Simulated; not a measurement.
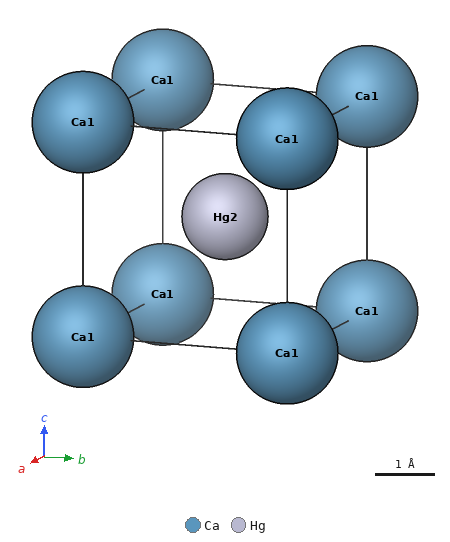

**Figure 1.** The structure as given in the input (spheres-only view of the cell of the calculation, seen slightly off an axis; atoms are numbered from 1 in the order of the input). An atom can appear more than once, as a periodic image.

## Phonon calculation, with input and output: CaHg (part 1 of 2)

The run: phonon calculation of CaHg (Pm-3m, 2 atoms in the cell). Method and program: DFT, PBEsol, PAW with the program's default frozen-core files, scalar-relativistic; harmonic phonons by finite displacements, no spin polarisation.

The structure derives from a Materials Project entry. It belongs to a series of runs on one base structure; here: volume scaled by 1.015, PAW files. Figures and captions count atoms from 1; the log counts them from 0 in places.

Input
```yaml
crystal:
  lattice:
    - [3.73785910514, 0.0, 0.0]
    - [0.0, 3.73785910514, 0.0]
    - [0.0, 0.0, 3.73785910514]
  atoms:
    - { symbol: Ca, position: [0.0, 0.0, 0.0] }
    - { symbol: Hg, position: [0.5, 0.5, 0.5] }
kpoints:
  mp_grid: { grid: [10, 10, 10] }
scf:
  occupations: { method: fermi_dirac, width: 0.05 }
hamiltonian:
  xc: pbesol
  pseudopotentials: { kind: paw }
phonons:
  qmesh: [2, 2, 2]
  qpath:
    path:
      - [0.0, 0.0, 0.0]
      - [0.0, 0.5, 0.0]
      - [0.5, 0.5, 0.0]
      - [0.0, 0.0, 0.0]
      - [0.5, 0.5, 0.5]
      - [0.0, 0.5, 0.0]
      - [0.5, 0.5, 0.5]
      - [0.5, 0.5, 0.0]
    npoints: 6
  temperatures: { t_min: 0, t_max: 1000, t_step: 100 }
```

Run on 1 thread of Arm Neoverse V2, 24 GiB of memory available, shared host.

Command:
```bash
dft run input.yaml --threads 1 --pin off --max-ram 3072MiB --backend cpu --events-out ev --progress --plain --runs-dir out
```

What the program printed
```
Engine: dft, aarch64-unknown-linux-gnu
Pseudopotentials: kind: paw
Pseudopotential: Ca, paw, valence charge 10, recommended cutoff 420 eV (normal), Ca.paw
Pseudopotential: Hg, paw, valence charge 20, recommended cutoff 420 eV (normal), Hg.paw
Functional definition: PBEsol
  exchange = pbesol_x
  correlation = pbesol_c
Crystal: 4 atoms, lattice volume = 104.448 Å³
Basis set: ecut = 420 eV, 2045 PW (Γ), FFT grids on a1, a2, a2+a3, exchange–correlation on 50×72×72 points (8 copies of the dense FFT grid, shifted against one another)
Bands: 36, of which v1, the nominal top of the filled ones, is band 30 counted from 1 (29 counted from 0)
Symmetry: 32 space group operations
k-points: 72 of 500
Non-local potential: Ca, projectors of the file, l = 0: 3, l = 1: 2, l = 2: 2
Non-local potential: Hg, projectors of the file, l = 0: 3, l = 1: 2, l = 2: 2, l = 3: 1
PAW form: soft (Blöchl's): semilocal exchange-correlation on the pseudo side does not see the compensation charge
PAW frozen core: Ca, regenerated for the run's functional, and the local potential with it (the file was generated under x = pbe(κ = 0.804, μ = 0.2195149727645171), c = pbe(β = 0.06672455060314922))
PAW frozen core: Hg, regenerated for the run's functional, and the local potential with it (the file was generated under x = pbe(κ = 0.804, μ = 0.2195149727645171), c = pbe(β = 0.06672455060314922))
PAW one-centre angular grid: Ca, 110 points (default); XC on 64 Gauss nodes
PAW one-centre angular grid: Hg, 590 points (default); XC on 64 Gauss nodes
Initial density: handed on by an earlier stage of this run
Initial wavefunctions: those handed on with the density
Functional: x = pbesol(κ = 0.804, μ = 0.12345679012345678), c = pbesol(β = 0.046)
SCF iter   1: F=—  HF=-30925.975900 eV  |F-HF|=—  |Δ(HF+E_count)|=         —  Δρ=1.73e-7  dr2=3.66e-11  ethr=1.04e-12  ⟨swp⟩=6.9  Hψ=8836  notcnv=0
preconditioner: auto → Kerker (q_TF=auto, 2.488 Å⁻¹)  [metal: Δε(μ)=0.015 eV  Ē_g=12.875 eV  σ=0.050 eV  W_gap=0.08  n_scr=30 (ndim 8)  ℏωp=23.0 eV  f_vac=0.000  D(μ)=2.32/eV (n_scr^D=10)]
SCF iter   2: F=-30925.975900 eV  HF=-30925.975900 eV  |F-HF|=0.00e0  |Δ(HF+E_count)|=  2.18e-11  Δρ=1.08e-7  dr2=1.49e-11  ethr=1.00e-12  ⟨swp⟩=3.0  Hψ=6103  notcnv=0
SCF 1 converged in 2 iterations: F = -30925.975900 eV  dr2 = 1.49e-11
  greatest PAW one-centre occupation: 1.000 electrons in one spin orbital (limit 2), on the Hg atom at site 3 (counted from 0), in its partial waves of l = 0
Crystal: 2 atoms, lattice volume = 52.224 Å³
Basis set: ecut = 420 eV, 1021 PW (Γ), exchange–correlation on 50×50×50 points (8 copies of the dense FFT grid, shifted against one another)
Bands: 19, of which v1, the nominal top of the filled ones, is band 15 counted from 1 (14 counted from 0)
Symmetry: 48 space group operations
k-points: 56 of 1000
Initial density: read from a saved state, or passed on in memory by an earlier SCF of this step, an earlier step, the calling program or the single point that the run made first
Initial wavefunctions: pseudopotential atomic-orbital guess
iter 1 solved again at ethr=2.24e-7 eV; its pass at ethr=3.10e-3 eV (dr2=6.72e-5 eV) is discarded
SCF iter   1: F=—  HF=-15462.987983 eV  |F-HF|=—  |Δ(HF+E_count)|=         —  Δρ=7.37e-7  dr2=1.12e-10  ethr=2.24e-7  ⟨swp⟩=3.0  Hψ=8048  notcnv=0
eigensolver tolerance schedule: the retry pair's looser diagonalisation over-reported the residual by 601764.17 of it (diagonalisation noise at an unbounded share of the residual, at the tolerance the schedule requests for it); recorded, not acted on — ethr = c·dr2/N_el stays at c = 1.0e-1
preconditioner: auto → Kerker (q_TF=auto, 2.488 Å⁻¹)  [metal: Δε(μ)=0.015 eV  Ē_g=13.342 eV  σ=0.050 eV  W_gap=0.08  n_scr=18 (ndim 8)  ℏωp=23.0 eV  f_vac=0.000  D(μ)=1.16/eV (n_scr^D=6)]
SCF iter   2: F=-15462.987950 eV  HF=-15462.987950 eV  |F-HF|=2.91e-11  |Δ(HF+E_count)|=   3.35e-5  Δρ=3.88e-7  dr2=4.56e-11  ethr=1.00e-12  ⟨swp⟩=6.0  Hψ=4532  notcnv=0
SCF 2 converged in 2 iterations: F = -15462.987950 eV  dr2 = 4.56e-11
  greatest PAW one-centre occupation: 1.000 electrons in one spin orbital (limit 2), on the Hg atom at site 1 (counted from 0), in its partial waves of l = 0
phonons: the bands overlap, so this run is a metal and interpolates without the dipole-dipole term. If the crystal is really an insulator or semiconductor, its LO-TO splitting is missing
Symmetry: 2 space group operations
k-points: 156 of 500 (time reversal used)
iter 1 solved again at ethr=2.99e-8 eV; its pass at ethr=3.10e-3 eV (dr2=1.79e-5 eV) is discarded
SCF iter   1: F=—  HF=-30925.975965 eV  |F-HF|=—  |Δ(HF+E_count)|=         —  Δρ=1.01e-4  dr2=2.74e-5  ethr=2.99e-8  ⟨swp⟩=2.8  Hψ=25969  notcnv=0  defer=100
preconditioner: auto → Kerker (q_TF=auto, 2.488 Å⁻¹)  [metal: Δε(μ)=0.014 eV  Ē_g=12.875 eV  σ=0.050 eV  W_gap=0.07  n_scr=30 (ndim 8)  ℏωp=23.0 eV  f_vac=0.000  D(μ)=2.32/eV (n_scr^D=10)]
SCF iter   2: F=—  HF=-30925.975888 eV  |F-HF|=—  |Δ(HF+E_count)|=   7.69e-5  Δρ=5.65e-5  dr2=1.05e-5  ethr=2.99e-8  ⟨swp⟩=2.2  Hψ=7957  notcnv=0  defer=100
SCF iter   3: F=—  HF=-30925.975895 eV  |F-HF|=—  |Δ(HF+E_count)|=   6.96e-6  Δρ=1.31e-5  dr2=6.16e-7  ethr=1.75e-8  ⟨swp⟩=2.0  Hψ=8595  notcnv=0  defer=100
SCF iter   4: F=—  HF=-30925.975891 eV  |F-HF|=—  |Δ(HF+E_count)|=   4.45e-6  Δρ=4.74e-6  dr2=3.70e-8  ethr=1.03e-9  ⟨swp⟩=2.1  Hψ=8430  notcnv=0  defer=100
SCF iter   5: F=—  HF=-30925.975891 eV  |F-HF|=—  |Δ(HF+E_count)|=   1.56e-9  Δρ=1.02e-6  dr2=1.40e-9  ethr=6.17e-11  ⟨swp⟩=2.1  Hψ=7426  notcnv=0  defer=100
SCF iter   6: F=—  HF=-30925.975891 eV  |F-HF|=—  |Δ(HF+E_count)|=  2.80e-10  Δρ=2.37e-7  dr2=7.53e-11  ethr=2.34e-12  ⟨swp⟩=2.2  Hψ=8369  notcnv=0  defer=100
SCF iter   7: F=-30925.975891 eV  HF=-30925.975891 eV  |F-HF|=7.28e-12  |Δ(HF+E_count)|=  2.18e-11  Δρ=6.12e-8  dr2=6.10e-12  ethr=1.00e-12  ⟨swp⟩=5.5  Hψ=22749  notcnv=0
SCF 3 converged in 7 iterations: F = -30925.975891 eV  dr2 = 6.10e-12
iter 1 solved again at ethr=3.81e-7 eV; its pass at ethr=3.10e-3 eV (dr2=2.29e-4 eV) is discarded
SCF iter   1: F=—  HF=-30925.975970 eV  |F-HF|=—  |Δ(HF+E_count)|=         —  Δρ=1.19e-4  dr2=2.09e-5  ethr=3.81e-7  ⟨swp⟩=2.2  Hψ=24190  notcnv=0  defer=81
SCF iter   2: F=—  HF=-30925.975892 eV  |F-HF|=—  |Δ(HF+E_count)|=   7.75e-5  Δρ=6.28e-5  dr2=5.85e-6  ethr=3.49e-8  ⟨swp⟩=2.1  Hψ=8235  notcnv=0  defer=81
SCF iter   3: F=—  HF=-30925.975894 eV  |F-HF|=—  |Δ(HF+E_count)|=   1.73e-6  Δρ=7.52e-6  dr2=4.41e-8  ethr=9.76e-9  ⟨swp⟩=2.0  Hψ=7715  notcnv=0  defer=81
SCF iter   4: F=—  HF=-30925.975893 eV  |F-HF|=—  |Δ(HF+E_count)|=   9.50e-7  Δρ=1.72e-6  dr2=5.09e-9  ethr=7.35e-11  ⟨swp⟩=2.0  Hψ=9803  notcnv=0  defer=81
SCF iter   5: F=—  HF=-30925.975893 eV  |F-HF|=—  |Δ(HF+E_count)|=  7.20e-10  Δρ=5.42e-7  dr2=4.67e-10  ethr=8.48e-12  ⟨swp⟩=2.0  Hψ=7702  notcnv=0  defer=81
SCF iter   6: F=—  HF=-30925.975893 eV  |F-HF|=—  |Δ(HF+E_count)|=  5.82e-11  Δρ=1.57e-7  dr2=4.45e-11  ethr=1.00e-12  ⟨swp⟩=2.9  Hψ=8592  notcnv=0  defer=81
SCF iter   7: F=-30925.975893 eV  HF=-30925.975893 eV  |F-HF|=3.64e-12  |Δ(HF+E_count)|=  1.09e-11  Δρ=4.73e-8  dr2=2.42e-12  ethr=1.00e-12  ⟨swp⟩=5.1  Hψ=22544  notcnv=0
SCF 4 converged in 7 iterations: F = -30925.975893 eV  dr2 = 2.42e-12
Basis set: ecut = 420 eV, 2041 PW (Γ), exchange–correlation on 50×50×100 points (8 copies of the dense FFT grid, shifted against one another)
Bands: 37, of which v1, the nominal top of the filled ones, is band 30 counted from 1 (29 counted from 0)
k-points: 63 of 500
SCF iter   1: F=—  HF=-30925.975900 eV  |F-HF|=—  |Δ(HF+E_count)|=         —  Δρ=1.73e-7  dr2=3.58e-11  ethr=1.04e-12  ⟨swp⟩=6.5  Hψ=7681  notcnv=0
preconditioner: auto → Kerker (q_TF=auto, 2.488 Å⁻¹)  [metal: Δε(μ)=0.015 eV  Ē_g=13.127 eV  σ=0.050 eV  W_gap=0.08  n_scr=28 (ndim 8)  ℏωp=23.0 eV  f_vac=0.000  D(μ)=2.32/eV (n_scr^D=16)]
SCF iter   2: F=-30925.975900 eV  HF=-30925.975900 eV  |F-HF|=1.82e-11  |Δ(HF+E_count)|=    0.00e0  Δρ=1.09e-7  dr2=1.48e-11  ethr=1.00e-12  ⟨swp⟩=3.0  Hψ=5390  notcnv=0
SCF 5 converged in 2 iterations: F = -30925.975900 eV  dr2 = 1.48e-11
k-points: 141 of 500 (time reversal used)
iter 1 solved again at ethr=4.36e-8 eV; its pass at ethr=3.10e-3 eV (dr2=2.61e-5 eV) is discarded
SCF iter   1: F=—  HF=-30925.975969 eV  |F-HF|=—  |Δ(HF+E_count)|=         —  Δρ=9.75e-5  dr2=3.31e-5  ethr=4.36e-8  ⟨swp⟩=2.3  Hψ=22031  notcnv=0  defer=151
preconditioner: auto → Kerker (q_TF=auto, 2.488 Å⁻¹)  [metal: Δε(μ)=0.015 eV  Ē_g=13.127 eV  σ=0.050 eV  W_gap=0.07  n_scr=28 (ndim 8)  ℏωp=23.0 eV  f_vac=0.000  D(μ)=2.32/eV (n_scr^D=16)]
SCF iter   2: F=—  HF=-30925.975897 eV  |F-HF|=—  |Δ(HF+E_count)|=   7.16e-5  Δρ=5.32e-5  dr2=1.39e-5  ethr=4.36e-8  ⟨swp⟩=1.1  Hψ=5110  notcnv=0  defer=151
SCF iter   3: F=—  HF=-30925.975893 eV  |F-HF|=—  |Δ(HF+E_count)|=   3.89e-6  Δρ=1.45e-5  dr2=1.38e-6  ethr=2.31e-8  ⟨swp⟩=1.9  Hψ=5418  notcnv=0  defer=151
SCF iter   4: F=—  HF=-30925.975891 eV  |F-HF|=—  |Δ(HF+E_count)|=   1.90e-6  Δρ=5.36e-6  dr2=4.74e-8  ethr=2.31e-9  ⟨swp⟩=2.0  Hψ=5848  notcnv=0  defer=151
SCF iter   5: F=—  HF=-30925.975891 eV  |F-HF|=—  |Δ(HF+E_count)|=  3.42e-10  Δρ=1.44e-6  dr2=1.84e-9  ethr=7.91e-11  ⟨swp⟩=2.0  Hψ=7263  notcnv=0  defer=151
SCF iter   6: F=—  HF=-30925.975891 eV  |F-HF|=—  |Δ(HF+E_count)|=  2.47e-10  Δρ=4.36e-7  dr2=1.71e-10  ethr=3.06e-12  ⟨swp⟩=2.3  Hψ=8269  notcnv=0  defer=151
SCF iter   7: F=—  HF=-30925.975891 eV  |F-HF|=—  |Δ(HF+E_count)|=  1.46e-11  Δρ=1.16e-7  dr2=1.81e-11  ethr=1.00e-12  ⟨swp⟩=1.0  Hψ=5063  notcnv=0  defer=151
SCF iter   8: F=-30925.975891 eV  HF=-30925.975891 eV  |F-HF|=0.00e0  |Δ(HF+E_count)|=    0.00e0  Δρ=3.27e-8  dr2=1.39e-12  ethr=1.00e-12  ⟨swp⟩=5.0  Hψ=18196  notcnv=0
SCF 6 converged in 8 iterations: F = -30925.975891 eV  dr2 = 1.39e-12
iter 1 solved again at ethr=3.89e-7 eV; its pass at ethr=3.10e-3 eV (dr2=2.33e-4 eV) is discarded
```

Timing: the PBEsol phonon run behind this took 3.5 min (wall time) on one thread of Arm Neoverse V2. The machine was shared with other jobs. The program was a development build.
